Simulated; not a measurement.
# ZnO (P6_3mc): O_i (6-fold void), q = 0, part 2 of 2

Wanted: the geometry of O_i (6-fold void) at charge 0 in ZnO (P6_3mc), and the states that it brings. We take a cell of 72 host atoms with 1 O put in.

Plane-wave PAW DFT, r2SCAN; relaxation and single points of a defect supercell.

So far: The structure; Relaxing the atoms, r2SCAN.

**2. Relaxing the atoms, r2SCAN (continued)**

Level of this step: plane-wave PAW DFT, r2SCAN; relaxation of all atoms of a defect supercell; PAW set soft_1.

The steps of the relaxation:

```
step  energy less that of the first step (eV)  largest force component (eV/Å)
   1                                   0.0000                          4.1645
   2                                  -2.1733                          1.9690
   3                                  -3.2438                          0.5065
   4                                  -3.5400                          1.2150
   5                                  -3.7308                          1.4873
   6                                  -3.9957                          1.5013
   7                                  -4.3552                          1.6843
   8                                  -4.6764                          0.6468
   9                                  -4.8290                          0.2216
  10                                  -4.8831                          0.2336
  11                                  -4.9277                          0.2089
  12                                  -4.9591                          0.2848
  13                                  -4.9746                          0.0245
  14                                  -4.9747                          0.0238
  15                                  -4.9752                          0.0088
```

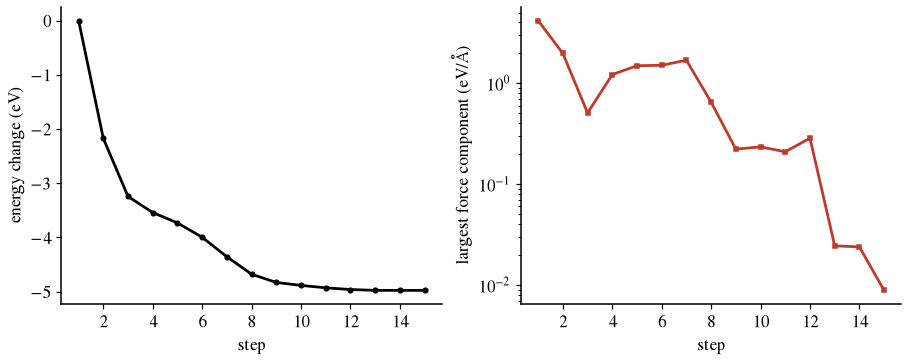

Energy and largest force along the relaxation.

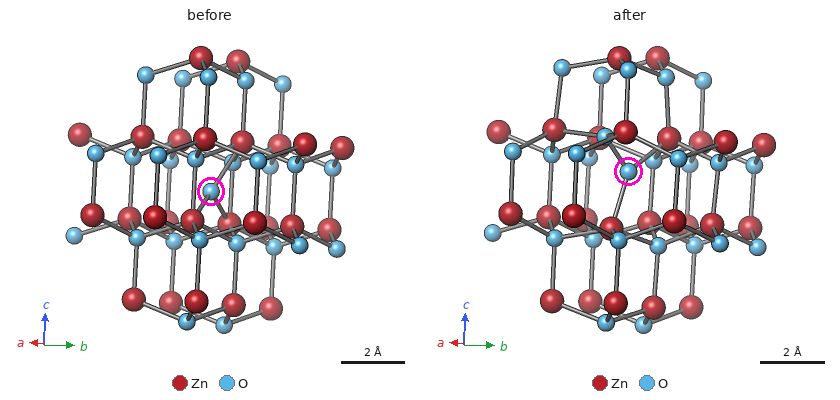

Before and after: the atoms that start within 5 Å of the centre. O73, which moves most, is ringed if it is among them.

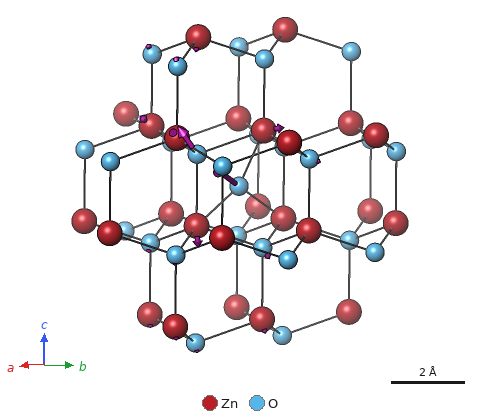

Displacements in the relaxation from the typed sites near the centre, scaled, the mean shift taken out; the longest in the cell stands for 1.26 Å.

The atoms that moved most (Å, from the sites as typed, ahead of the random displacement, the mean shift of all atoms taken out):

```
atom      dx      dy      dz  length
 O73   1.096   0.339   0.528   1.263
 O67   0.357  -0.220   0.595   0.728
Zn65  -0.030   0.005  -0.324   0.325
Zn70  -0.260   0.136   0.037   0.295
Zn62  -0.012  -0.240   0.111   0.265
Zn22   0.190   0.109   0.111   0.245
 O68  -0.080   0.033  -0.138   0.163
 O64  -0.012  -0.090   0.103   0.137
```

The largest force component ends at 0.0088 eV/Å, within the tolerance of 0.02 eV/Å. The energy fell by 4.98 eV, counted from the randomly displaced start.

Neighbours of O73 at the end:

```
atom  distance (Å)
 O67         1.464
Zn65         1.926
Zn70         1.928
 O68         2.657
Zn62         2.726
Zn22         2.727
 O43         2.875
 O51         2.876
```

Among the atoms that came to bonding distance: O67–O73 1.46 Å (from 1.90).

**3. Single point**

Defect states can disperse in a cell of this size, so the energy is taken again at a 2×2×2 shifted mesh, on the relaxed structure. This run also reports how far each state near the gap is spread.

The sampling is now a 2×2×2 shifted mesh.

q0.point/input.yaml reads:

```yaml
crystal:
  checkpoint: "../q0.relax.run"
  host: checkpoint
basis:
  ecutwfc: 500
  xc_grid: 2
hamiltonian:
  xc: r2scan
  pseudopotentials: { kind: paw, paw: { folder: soft_1 } }
kpoints:
  mp_grid: { grid: [2, 2, 2], shift: [0.5, 0.5, 0.5] }
scf:
  occupations: { method: fermi_dirac, width: 0.01 }
  max_iter: 80
output:
  forces: true
  eigenvalues: true
  charged_corrections:
    epsilon: [5.3, 5.3, 5.34]
    static_epsilon: [10.07, 10.07, 10.93]
    defect_position: [0.719085, 0.771503, 0.345078]
  eigenstates: { localisation: true }
  populations: true
  band_densities: [{ bands: [v1, v1] }, { bands: [c1, c1] }]
  write_density: true
  write_potential: true
  volumetric_format: npy
checkpoint:
  read: "../q0.relax.run"
  write: "../q0.point.run"
  compress: false
  write_wavefunctions: false
  write_every: 100000
```

Launch:

```console
> dft run input.yaml --threads 4 --pin off --max-ram 15073MiB --backend cpu --events-out ev --progress --plain --runs-dir out
```

Numbers of over 12 decimals in the logs are rounded to 6 here.

The program printed:

```text
[...]
crystal.checkpoint: the structure is that of <dir>, a `relax` run, at its step 15: its result, under r2scan at a charge of 0 e; 73 atoms read, 0 with a starting moment; crystal.structure_sha256 for this input is
[...]
Crystal: 73 atoms, lattice volume = 850.248 Å³
Basis set: ecut = 500 eV, 21561 PW (Γ), exchange–correlation on 144×144×160 points (8 copies of the dense FFT grid, shifted against one another)
Bands: 400, of which v1, the nominal top of the filled ones, is band 327 counted from 1 (326 counted from 0)
Symmetry: 1 space group operations
[...]
k-points: 4 of 8 (time reversal used)
[...]
Stability of the state it starts from, as read at its close in the unpolarized treatment: not read negative (Ritz values of 1 − χ₀K, real part plus size of imaginary part, from 1.0 to 1.1, by its mixing steps under no symmetry)
[...]
SCF iter   7: F=-140781.683286 eV  HF=-140781.683286 eV  |F-HF|=3.80e-8  |Δ(HF+E_count)|=   6.49e-9  Δρ=3.04e-6  dr2=6.01e-8  dr2_τ=4.82e-9  ethr=1.53e-11  ⟨swp⟩=9.0  Hψ=11850  notcnv=0
SCF 1 converged in 7 iterations: F = -140781.683286 eV  dr2 = 6.01e-8
[...]
SCF converged after 7 iterations
Free energy (F): -140781.683286 eV
[...]
Internal energy: -140781.683286 eV  (E = F + TS)
E sigma→0 (E₀):  -140781.683286 eV
Fermi energy:    8.099696 eV
[...]
--- Forces (eV/Å), atoms counted from 1 ---
  atom   1  Zn    -0.00933555     0.00606033     0.00946433
  atom   2  Zn     0.00940403    -0.00569880     0.00940323
  [... 30 atoms left out ...]
  atom  33  Zn    -0.00973134     0.00610808     0.01057617
  [... 1 atom left out ...]
  atom  35  O      0.00038502     0.00663592    -0.01084757
  [... 2 atoms left out ...]
  atom  38  Zn     0.00801413    -0.00476736     0.00355790
  [... 2 atoms left out ...]
  atom  41  Zn    -0.00673309     0.00618105     0.00832401
  [... 1 atom left out ...]
  atom  43  O     -0.00266379     0.00604904    -0.00559941
  [... 21 atoms left out ...]
  atom  65  Zn    -0.00845823     0.00260346    -0.00159128
  [... 1 atom left out ...]
  atom  67  O     -0.00780956     0.00624256    -0.00861596
  atom  68  O     -0.00591323     0.00283692    -0.01696404
  [... 1 atom left out ...]
  atom  70  Zn     0.00452071    -0.00268994     0.00290673
  [... 2 atoms left out ...]
  atom  73  O      0.01644389    -0.00867027     0.02816898
  max |Σ_I F_I| component: 2.59e-2 eV/Å
--- Band table (eV) ---
[...]
[... further k-points left out ...]
--- Löwdin populations: 73 sites ---
  site symbol       q [e]
     0     Zn     10.5144
     1     Zn     10.5163
  [... 30 atoms left out ...]
    32     Zn     10.5144
  [... 1 atom left out ...]
    34      O      7.3085
  [... 2 atoms left out ...]
    37     Zn     10.5123
  [... 2 atoms left out ...]
    40     Zn     10.5137
  [... 1 atom left out ...]
    42      O      7.3151
  [... 21 atoms left out ...]
    64     Zn     10.5057
  [... 1 atom left out ...]
    66      O      6.7290
    67      O      7.3136
  [... 1 atom left out ...]
    69     Zn     10.5015
  [... 2 atoms left out ...]
    72      O      6.7227
  spilling = 0.009121 (of n_electrons = 654.000000)
--- Band densities, each state counted as filled ---
  window                                       electrons  max residual (eV)  cut levels
  bands: [v1, v1]                               2.000000             3.3e-9           0
  bands: [c1, c1]                               2.000000             1.4e-4           0
```

Elapsed: 3.6 min, on 4 threads of Arm Neoverse V2, shared host; peak memory 7.4 GiB; 13 min of CPU time.

Reading the cycles: dr2 is the Hartree energy of the density residual (eV), the measure of convergence; HF is the Harris–Foulkes estimate of the energy, which meets the free energy F at convergence.

Under r2SCAN at a 2×2×2 shifted mesh the largest force component on this structure is 0.03 eV/Å.

From eigenstates.tsv, first k-point; energies on the run's zero. The participation number counts the atoms that a state is spread over, of 73; bands count from 0.

```
spin  band  energy (eV)  occupation  participation  largest share on  share
both   321        6.580        2.00           55.4               O63   0.04
both   322        6.605        2.00           58.4               O47   0.03
both   323        6.719        2.00           61.1               O11   0.02
both   324        6.790        2.00           60.6                O7   0.03
both   325        7.075        2.00            5.3               O73   0.30
both   326        7.120        2.00            5.8               O73   0.31
both   327        9.671        0.00           71.2               O27   0.02
both   328       10.473        0.00           62.9               O16   0.03
both   329       10.565        0.00           61.2               O71   0.03
both   330       10.838        0.00           68.1              Zn26   0.02
both   331       11.365        0.00           63.1               O73   0.04
```

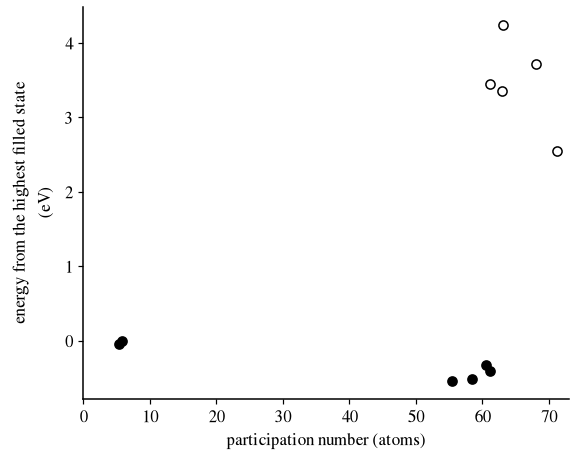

States next to the filling edge at the first k-point: energy against spread. Filled marks are occupied, open marks empty.

Under r2SCAN at the first k-point of a 2×2×2 shifted mesh, the highest filled state is spread over 6 of 73 atoms, and the lowest empty one, 2.55 eV above it, is spread over 71 of 73 atoms.

Valence electrons by atom (Löwdin), nearest atoms first, with the excess over far atoms of the same element, which can also hold differences between inequivalent host sites (the log counts sites from 0):

```
atom  distance from the centre (Å)  electrons  excess
 O73                          1.27      6.723  -0.594
Zn41                          1.91     10.514  -0.003
 O43                          1.98      7.315  -0.002
Zn70                          2.02     10.502  -0.015
 O68                          2.03      7.314  -0.003
Zn65                          2.06     10.506  -0.011
 O67                          2.54      6.729  -0.588
Zn33                          2.91     10.514  -0.002
```

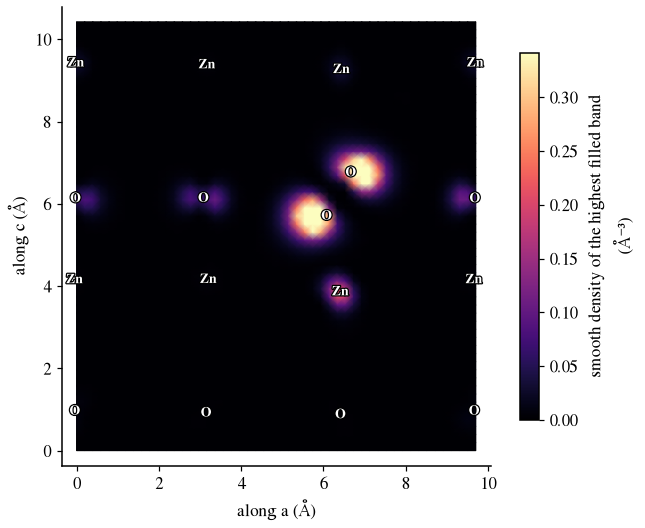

Smooth density of the highest filled band in the ac plane at fractional y = 0.772, through the centre, with atoms of Zn and O within 0.45 Å of it.

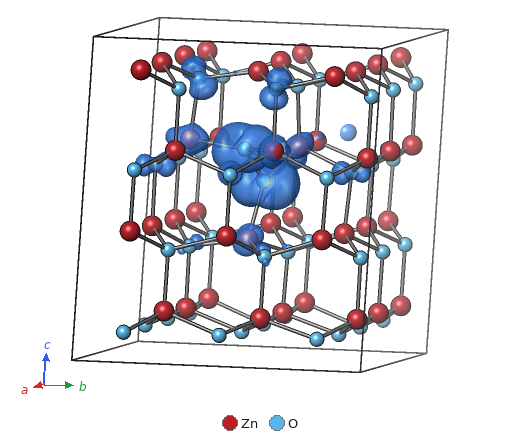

Surface of smooth density of the highest filled band = 0.027 Å⁻³, which holds about 70 % of the integral of its size.

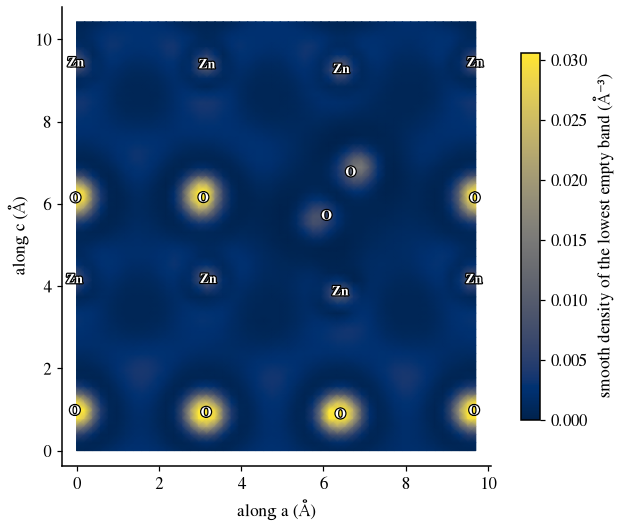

Smooth density of the lowest empty band in the ac plane at fractional y = 0.772, through the centre, with atoms of Zn and O within 0.45 Å of it.

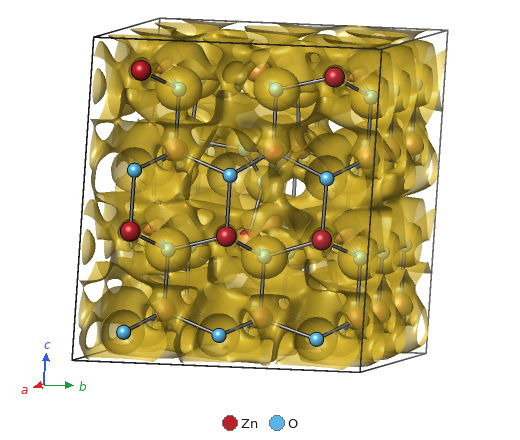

Surface of smooth density of the lowest empty band = 0.002 Å⁻³, which holds about 70 % of the integral of its size.

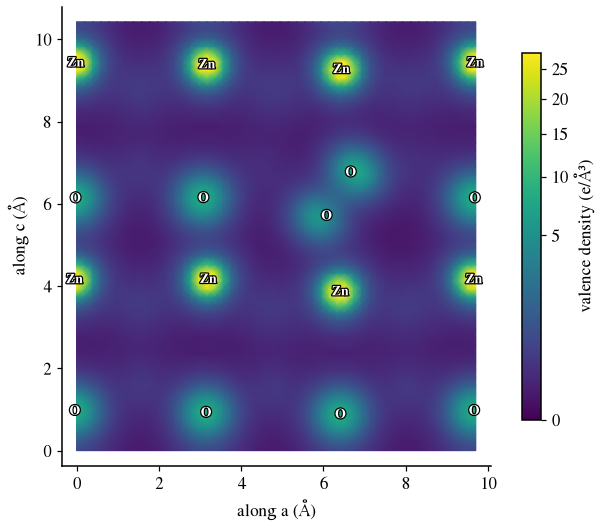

Valence density in the ac plane at fractional y = 0.772, through the centre, with atoms of Zn and O within 0.45 Å of it. It is the smooth field of the valence electrons, not physical close to the nuclei. The colour scale is stretched toward low values.

**4. Summary of results**

```yaml
charge: 0
total_moment: none, the run has no spin polarisation
energy_gained_in_the_first_finished_relaxation_of_this_state_as_set_up: 4.98 eV, from the start as set up
largest_displacement_from_the_places_given_at_the_start: 1.26 Å
neighbours_of_o73: O 1.46, Zn 1.93, Zn 1.93, O 2.66, Zn 2.73, Zn 2.73 Å
highest_filled_state_at_the_first_k_point: spread over 6 of 73 atoms
lowest_empty_state_at_the_first_k_point: 2.55 eV above it, spread over 71 of 73 atoms
```

**Reading.** At charge 0 the cell relaxes by 4.98 eV from its start (a figure that depends in part on that start) in its first finished relaxation; after the last one (r2SCAN) atoms stand up to 1.26 Å from the places given at the start; at the first k-point the highest filled state is spread over 6 of 73 atoms and the lowest empty one lies 2.55 eV above it. place-levels (r2SCAN) holds charge 0 at 0 μB (lowest) and 2 μB (1.24 eV over the lowest), and puts (+1/0) at -0.01 eV (with band filling) and (0/−1) at 1.86 eV (no change of the lowest state) above the valence top, with a gap of 1.23 eV. The energy fell by 4.975 eV from the randomly displaced start; against the sites as typed, O73 ends farthest off, by 1.26 Å, once the mean shift is taken out. O73 ends 1.27 Å from where it was put, so the defect's name tells the start alone. Limits: r2SCAN makes the gap too small and tends to spread out bound carriers.

[Logs are printed without paths, hosts, clocks, repeated set-up lines and the standing remarks that a program may print on its own settings, such as how far it seeks lower states.]

[Hosts, paths, dates, database ids (printed as entryN), source tags and the programs' standing remarks are cut or masked in the printed files.]

[A defect's name tells the site on which it was built; relaxed atoms can leave that site.]

[For some hosts the program warned that the k-mesh of the response run may be too coarse for force constants and the static dielectric constant; such warnings are not shown here.]
